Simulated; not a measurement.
# Neighbours in ZrOs, shell by shell

ZrOs (space group Pm3̄m, No. 221), with a = 3.247 Å. Cell and atoms were relaxed with PBEsol.

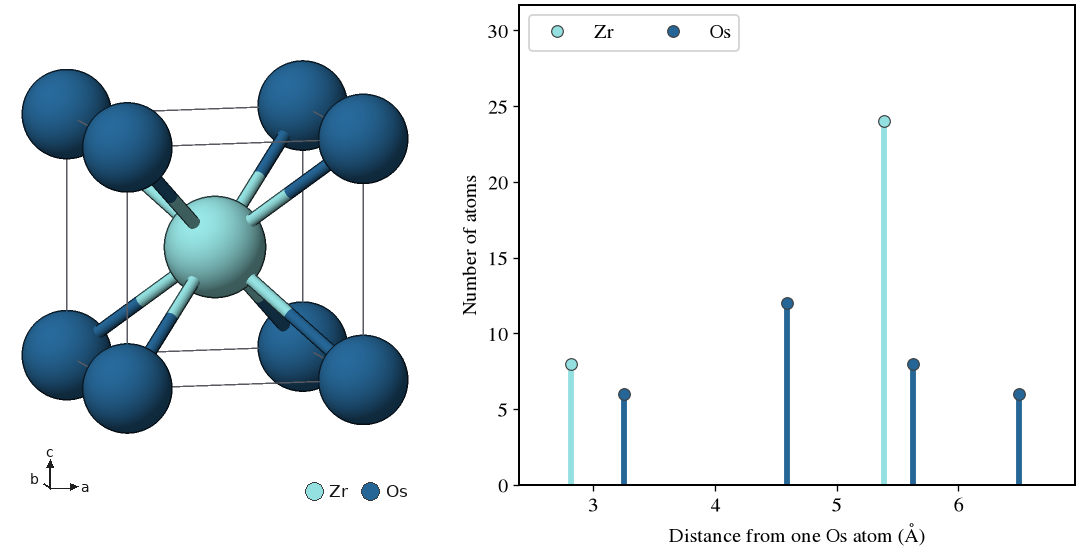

Counting outward from one Os, the atoms come in shells: 8 Zr at 2.81 Å, 6 Os at 3.25 Å, 12 Os at 4.59 Å and 24 Zr at 5.38 Å. A pair distribution function has its peaks at these distances, each broadened by the atoms' motion. The nearest other Os atoms lie 3.25 Å away, 1.15 times as far as the first shell.

```
distance (Å)  element  atoms
       2.812       Zr      8
       3.247       Os      6
       4.592       Os     12
       5.385       Zr     24
       5.624       Os      8
       6.494       Os      6
```

Run time: 9.4 s on 4 threads of Arm Neoverse N1, shared host (cell relaxation, PBEsol, ZrOs, 2 atoms, k-mesh 16×16×16, cutoff 420 eV).
